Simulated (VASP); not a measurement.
# Bands of YSb along high-symmetry lines

YSb in the cubic space group Fm3̄m; a = 6.165 Å. These bands were taken from a PBE calculation by VASP (a plane-wave cutoff of 350 eV and 6 × 6 × 6 k-points). Dots are the computed points. Zero is the Fermi level.

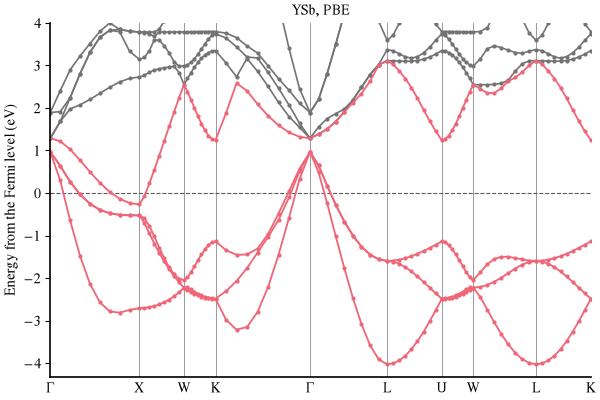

Four bands cross the Fermi level on these lines, so there is no gap. The lowest of them runs from −4.03 eV at L to 0.97 eV at Γ. Another, higher up, runs from −2.48 eV at K and U to 0.97 eV at Γ. No spin–orbit coupling is included, which for Sb changes the bands noticeably.

Cost of the run (VASP, SCF and bands, PBE, YSb, 2 atoms, k-mesh 6×6×6, cutoff 350 eV): 17 s of wall time on 4 MPI ranks of Intel Xeon Platinum 8259CL at 2.50GHz (Skylake/Cascade Lake), shared host.
